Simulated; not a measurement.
# Charge state −1 of K_Pd in K2PdCl4 (P4/mmm), part 2 of 2

Aim: the structure, spin and electronic states of K_Pd in K2PdCl4 (P4/mmm) with charge −1. The model is a cell of 56 host atoms with 1 Pd taken out and 1 K put in.

Plane-wave PAW DFT, PBEsol; relaxation and single points of a defect supercell at fixed charge in a uniform background.

So far: Starting point; Relaxing the atoms, PBEsol.

## Step 2: Relaxing the atoms, PBEsol (continued)

Level of this step: plane-wave PAW DFT, PBEsol; relaxation of all atoms of a defect supercell at fixed charge in a uniform background.

Step by step:

| step | energy less that of the first step (eV) | largest force component (eV/Å) |
| --- | --- | --- |
| 1 | 0.0000 | 3.9671 |
| 2 | -2.9697 | 1.8782 |
| 3 | -4.2972 | 0.6771 |
| 4 | -4.6374 | 0.1963 |
| 5 | -4.7098 | 0.0951 |
| 6 | -4.7288 | 0.1035 |
| 7 | -4.7498 | 0.0304 |
| 8 | -4.7172 | 0.1420 |
| 9 | -4.7577 | 0.0121 |
| 10 | -4.7590 | 0.0060 |

Relaxation step 8 was tried and not accepted.

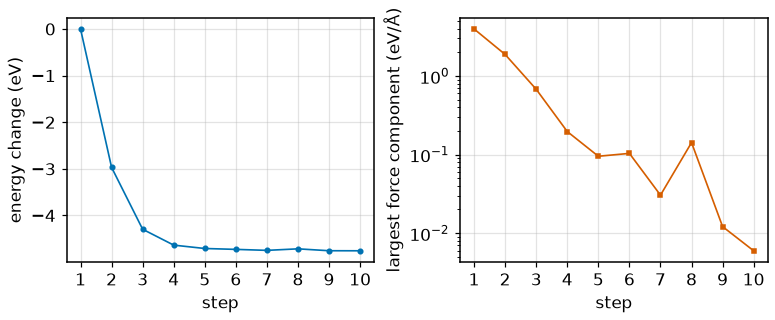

Energy and largest force along the relaxation.

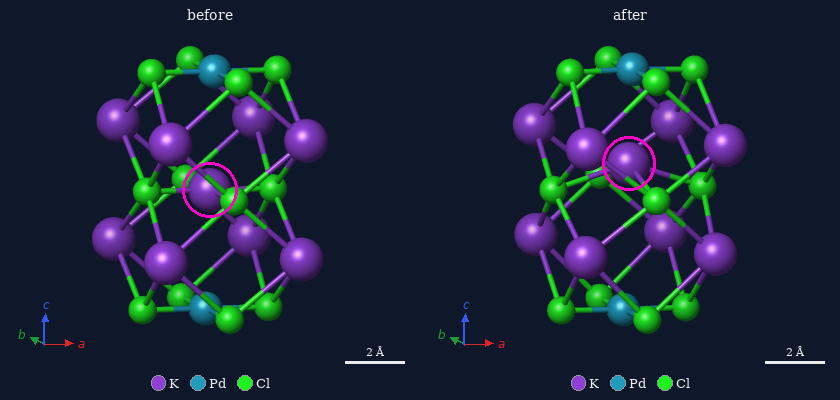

Before and after: the atoms that start within 5 Å of the centre. K34, which moves most, is ringed if it is among them.

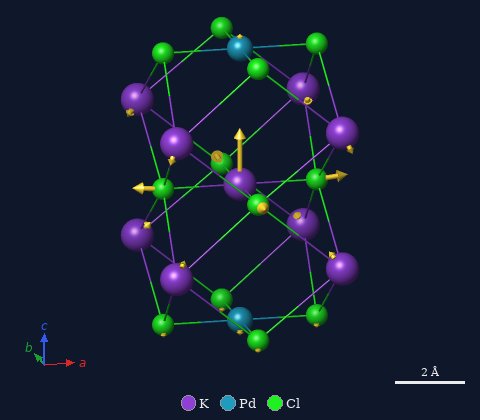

Displacements in the relaxation from the typed sites near the centre, exaggerated, the mean shift taken out; the longest in the cell stands for 0.89 Å.

The atoms that moved most (Å, from the sites as typed, ahead of the random displacement, the mean shift of all atoms taken out):

| atom | dx | dy | dz | length |
| --- | --- | --- | --- | --- |
| K34 | -0.001 | -0.001 | 0.890 | 0.890 |
| Cl39 | -0.318 | -0.324 | 0.044 | 0.456 |
| Cl42 | -0.318 | 0.323 | 0.043 | 0.455 |
| Cl36 | 0.318 | -0.322 | 0.044 | 0.455 |
| Cl38 | 0.317 | 0.322 | 0.045 | 0.454 |
| K31 | 0.001 | -0.099 | -0.164 | 0.191 |
| K32 | 0.000 | 0.097 | -0.161 | 0.188 |
| K29 | -0.094 | 0.000 | -0.161 | 0.186 |

The largest force component ends at 0.0060 eV/Å, within the tolerance of 0.02 eV/Å. The energy fell by 4.76 eV, counted from the randomly displaced start.

Neighbours of K34 at the end:

| atom | distance (Å) |
| --- | --- |
| Cl39 | 2.874 |
| Cl36 | 2.874 |
| Cl38 | 2.874 |
| Cl42 | 2.874 |
| Pd48 | 3.285 |
| K29 | 3.724 |
| K30 | 3.728 |
| K31 | 3.729 |
| K32 | 3.730 |

## Step 3: Levels and charges at this geometry

The relaxed structure is kept and the sampling changed to a 2×2×2 shifted mesh. This run also reports how far each state near the gap is spread.

The sampling is now a 2×2×2 shifted mesh.

qm1.point/input.yaml reads:

```yaml
crystal:
  checkpoint: "../qm1.relax.run"
  host: checkpoint
total_charge: -1
basis:
  ecutwfc: 420
  xc_grid: 2
hamiltonian:
  xc: pbesol
kpoints:
  mp_grid: { grid: [2, 2, 2], shift: [0.5, 0.5, 0.5] }
scf:
  occupations: { method: fermi_dirac, width: 0.01 }
  max_iter: 100
output:
  forces: true
  eigenvalues: true
  charged_corrections:
    epsilon: [2.99, 2.99, 2.47]
    static_epsilon: [5.62, 5.62, 4.55]
    defect_position: [0.5, 0.5, 0.5]
  eigenstates: { localisation: true }
  populations: true
  band_densities: [{ bands: [v1, v1] }, { bands: [c1, c1] }]
  write_density: true
  write_potential: true
  volumetric_format: npy
checkpoint:
  read: "../qm1.relax.run"
  write: "../qm1.point.run"
  compress: false
  write_wavefunctions: false
  write_every: 100000
```

On the command line:

```sh
$ dft run input.yaml --threads 4 --pin off --max-ram 7536MiB --backend cpu --events-out ev --progress --plain --runs-dir out
```

Numbers of over 12 decimals in the logs are rounded to 6 here.

Output:

```text
[...]
crystal.checkpoint: the structure is that of <dir>, a `relax` run, at its step 10: its result, under pbesol at a charge of -1 e; 56 atoms read, 0 with a starting moment; crystal.structure_sha256 for this input is
[...]
Crystal: 56 atoms, lattice volume = 1599.623 Å³
Basis set: ecut = 420 eV, 31131 PW (Γ), exchange–correlation on 144×144×240 points (8 copies of the dense FFT grid, shifted against one another)
Bands: 308, of which v1, the nominal top of the filled ones, is band 252 counted from 1 (251 counted from 0)
Symmetry: 1 space group operations
[...]
k-points: 4 of 8 (time reversal used)
[...]
Stability of the state it starts from, as read at its close in the unpolarized treatment: not read negative (Ritz values of 1 − χ₀K, real part plus size of imaginary part, from 1.0 to 1.1, by its mixing steps under no symmetry)
[...]
iter 1 solved again at ethr=2.33e-7 eV; its pass at ethr=3.10e-3 eV (dr2=1.18e-3 eV) is discarded
[...]
SCF iter   4: F=-108139.994666 eV  HF=-108139.994666 eV  |F-HF|=1.81e-8  |Δ(HF+E_count)|=   2.26e-7  Δρ=1.91e-6  dr2=8.14e-8  ethr=1.98e-11  ⟨swp⟩=14.5  Hψ=9774  notcnv=0
SCF 1 converged in 4 iterations: F = -108139.994666 eV  dr2 = 8.14e-8
[...]
WARN: The input density's exchange-correlation potential varies sharply where the density is thin. Do not read a vacuum level from v_tot or v_xc, or from such a field of the output density. [...]
SCF converged after 4 iterations
Free energy (F): -108139.994666 eV
[...]
Internal energy: -108139.994666 eV  (E = F + TS)
E sigma→0 (E₀):  -108139.994666 eV
Fermi energy:    3.567432 eV
[...]
--- Forces (eV/Å), atoms counted from 1 ---
  atom   1  K      0.00068060    -0.00000396     0.00291575
  atom   2  K     -0.00122969     0.00022439     0.00249509
  [... 12 atoms left out ...]
  atom  15  K     -0.00489186     0.00027837     0.00079541
  atom  16  K      0.00506214    -0.00004933     0.00233479
  atom  17  K      0.00037261    -0.00541453     0.00282640
  atom  18  K      0.00070134     0.00504617     0.00163095
  [... 10 atoms left out ...]
  atom  29  K     -0.00209987     0.00019262    -0.00197995
  [... 4 atoms left out ...]
  atom  34  K      0.00134411     0.00088932    -0.00401744
  [... 1 atom left out ...]
  atom  36  Cl     0.00274009     0.00350659     0.00252565
  [... 1 atom left out ...]
  atom  38  Cl     0.00360179    -0.00410241     0.00218423
  atom  39  Cl    -0.00364702     0.00613459     0.00205722
  [... 2 atoms left out ...]
  atom  42  Cl    -0.00362983    -0.00642718     0.00344402
  [... 14 atoms left out ...]
  max |Σ_I F_I| component: 1.16e-5 eV/Å
[...]
F Makov-Payne    = n/a  (the rows are of the electrons' constant alone; dft place-levels tells what screens the charge)
[...]
--- Band table (eV) ---
[...]
[... further k-points left out ...]
--- Löwdin populations: 56 sites ---
  site symbol       q [e]
     0      K      8.2884
     1      K      8.2883
  [... 12 atoms left out ...]
    14      K      8.2725
    15      K      8.2725
    16      K      8.2727
    17      K      8.2726
  [... 10 atoms left out ...]
    28      K      8.2704
  [... 4 atoms left out ...]
    33      K      8.2870
  [... 1 atom left out ...]
    35     Cl      7.7174
  [... 1 atom left out ...]
    37     Cl      7.7174
    38     Cl      7.7174
  [... 2 atoms left out ...]
    41     Cl      7.7174
  [... 14 atoms left out ...]
  spilling = 0.005686 (of n_electrons = 504.000000)
--- Band densities, each state counted as filled ---
  window                                       electrons  max residual (eV)  cut levels
  bands: [v1, v1]                               2.000000             3.6e-9           2
  bands: [c1, c1]                               2.000000             1.3e-4           0
```

The job ended after 2.5 min (4 threads of Arm Neoverse V2, shared host; peak memory 4.9 GiB; 10 min of CPU time).

Under PBEsol at a 2×2×2 shifted mesh the largest force component on this structure is 0.01 eV/Å.

From eigenstates.tsv, first k-point; energies on the run's zero. The participation number counts the atoms that a state is spread over, of 56; bands count from 0.

| spin | band | energy (eV) | occupation | participation | largest share on | share |
| --- | --- | --- | --- | --- | --- | --- |
| both | 246 | 2.591 | 2.00 | 8.7 | Cl36 | 0.15 |
| both | 247 | 2.676 | 2.00 | 5.7 | Cl38 | 0.21 |
| both | 248 | 2.788 | 2.00 | 2.5 | Pd33 | 0.62 |
| both | 249 | 2.894 | 2.00 | 4.7 | Pd33 | 0.42 |
| both | 250 | 2.948 | 2.00 | 2.8 | Pd33 | 0.58 |
| both | 251 | 2.951 | 2.00 | 2.8 | Pd33 | 0.57 |
| both | 252 | 4.179 | 0.00 | 8.0 | Pd5 | 0.23 |
| both | 253 | 4.300 | 0.00 | 7.7 | Pd48 | 0.25 |
| both | 254 | 4.484 | 0.00 | 6.8 | Pd20 | 0.29 |
| both | 255 | 4.560 | 0.00 | 7.4 | Pd6 | 0.24 |
| both | 256 | 4.667 | 0.00 | 7.3 | Pd47 | 0.26 |

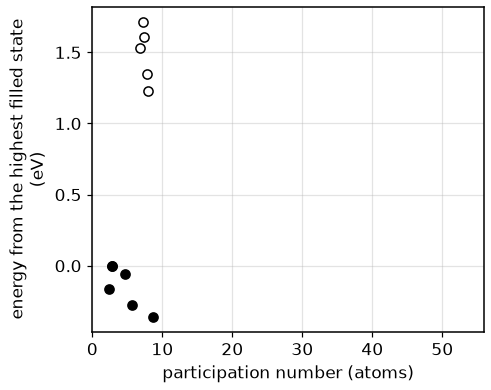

States next to the filling edge at the first k-point: energy against spread. Filled marks are occupied, open marks empty.

Under PBEsol at the first k-point of a 2×2×2 shifted mesh, the highest filled state is spread over 3 of 56 atoms, and the lowest empty one, 1.23 eV above it, is spread over 8 of 56 atoms.

Valence electrons by atom (Löwdin), nearest atoms first, with the excess over far atoms of the same element, which can also hold differences between inequivalent host sites (the log counts sites from 0):

| atom | distance from the centre (Å) | electrons | excess |
| --- | --- | --- | --- |
| K34 | 0.89 | 8.287 | -0.002 |
| Cl42 | 2.74 | 7.717 | 0.195 |
| Cl38 | 2.75 | 7.717 | 0.195 |
| Cl39 | 2.75 | 7.717 | 0.195 |
| Cl36 | 2.75 | 7.717 | 0.195 |
| K15 | 3.88 | 8.273 | -0.017 |
| K18 | 3.89 | 8.273 | -0.017 |
| K16 | 3.89 | 8.273 | -0.017 |

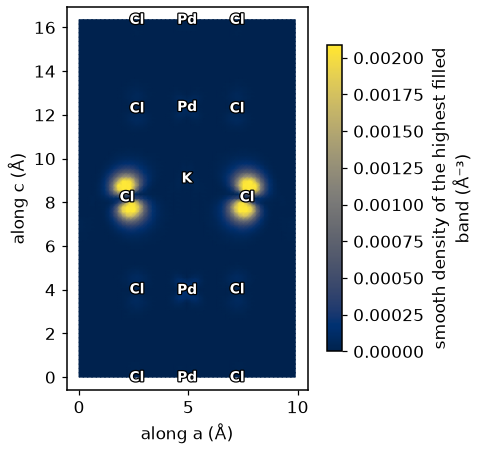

Smooth density of the highest filled band in the ac plane at fractional y = 0.500, through the centre, with atoms of Pd and Cl and K within 0.45 Å of it.

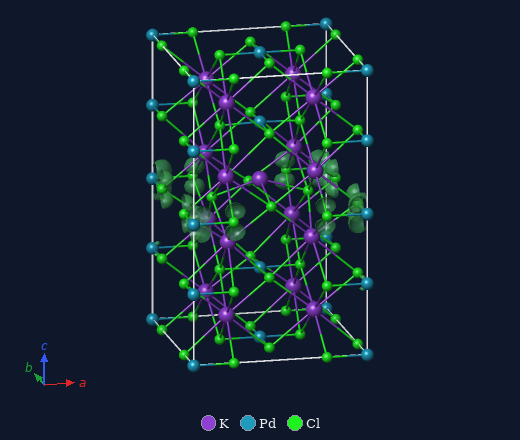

Surface of smooth density of the highest filled band = 0.031 Å⁻³, which holds about 70 % of the integral of its size.

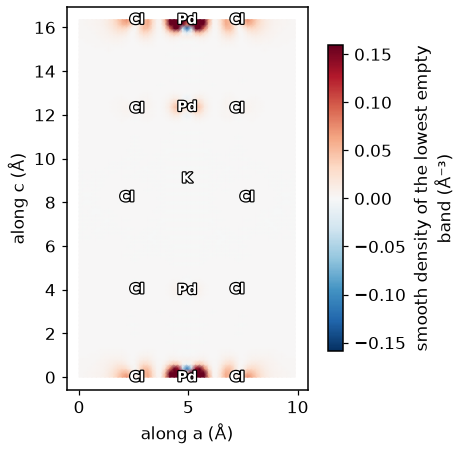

Smooth density of the lowest empty band in the ac plane at fractional y = 0.500, through the centre, with atoms of Pd and Cl and K within 0.45 Å of it.

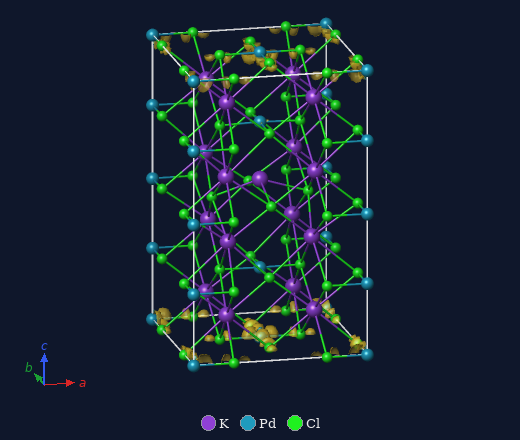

Surfaces of smooth density of the lowest empty band = ±0.039 Å⁻³, which hold about 50 % of the integral of its size. The two colours are the two signs.

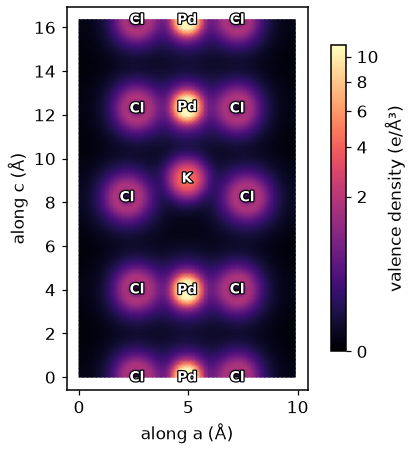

Valence density in the ac plane at fractional y = 0.500, through the centre, with atoms of Pd and Cl and K within 0.45 Å of it. It is the smooth field of the valence electrons, not physical close to the nuclei. The colour scale is stretched toward low values.

From the caveats of place-levels on the PBEsol run of this state at a 2×2×2 shifted mesh, each cut to its opening words:

- charge −1: it parts from the run at its places by a charge that spreads by about 2.8 Å along one vector (1.7 Å or more is wide), by its potential at epsilon [2.99, 2.99, [...]
- charge −1: its alignment with the host at atomic sites is doubtful: the mean over the far sites moves by +0.1608 eV from their farther parts to their nearer, more than [...]
- charge −1: the far atoms show a dipole or second moment of the defect's charge, for which the correction takes or leaves out 0.083 eV: further moments aren't read, and [...]

## Step 4: What came out

```
charge                                                                 : −1
total moment                                                           : none, the run has no spin polarisation
energy gained in the first finished relaxation of this state as set up : 4.76 eV, from the randomly displaced start
largest displacement from the ideal sites                              : 0.89 Å
neighbours of K34                                                      : Cl 2.87, Cl 2.87, Cl 2.87, Cl 2.87, Pd 3.28, K 3.72, K 3.73, K 3.73, K 3.73 Å
move of K34 off its site                                               : 0.89 Å
highest filled state at the first k-point                              : spread over 3 of 56 atoms
lowest empty state at the first k-point                                : 1.23 eV above it, spread over 8 of 56 atoms
```

**Reading.** At charge −1 the cell relaxes by 4.76 eV from its start (a figure that depends in part on that start) in its first finished relaxation; after the last one (PBEsol) atoms stand up to 0.89 Å from the ideal sites; at the first k-point the highest filled state is spread over 3 of 56 atoms and the lowest empty one lies 1.23 eV above it. place-levels (PBEsol) holds charge −1 at 0 μB, and puts (0/−1) at 0.11 eV above the valence top, with a gap of 1.53 eV. The energy fell by 4.759 eV from the randomly displaced start; against the sites as typed, K34 ends farthest off, by 0.89 Å, once the mean shift is taken out. K34 ends 0.89 Å from where it was put, so the defect's name tells the start alone. Against a neutral run at the same places, place-levels reads the difference in charge as wide (2.75 Å where it is widest against the cell, wide from 1.71 Å); the carrier so read can be that of either run. Limits: PBEsol makes the gap too small and tends to spread out bound carriers; spin–orbit coupling, which can matter with heavy atoms, is left out.

[Logs are printed without paths, hosts, clocks, repeated set-up lines and the standing remarks that a program may print on its own settings, such as how far it seeks lower states.]

[Hosts, paths, dates, database ids (printed as entryN), source tags and the programs' standing remarks are cut or masked in the printed files.]

[A defect's name tells the site on which it was built; relaxed atoms can leave that site.]

[For some hosts the program warned that the k-mesh of the response run may be too coarse for force constants and the static dielectric constant; such warnings are not shown here.]
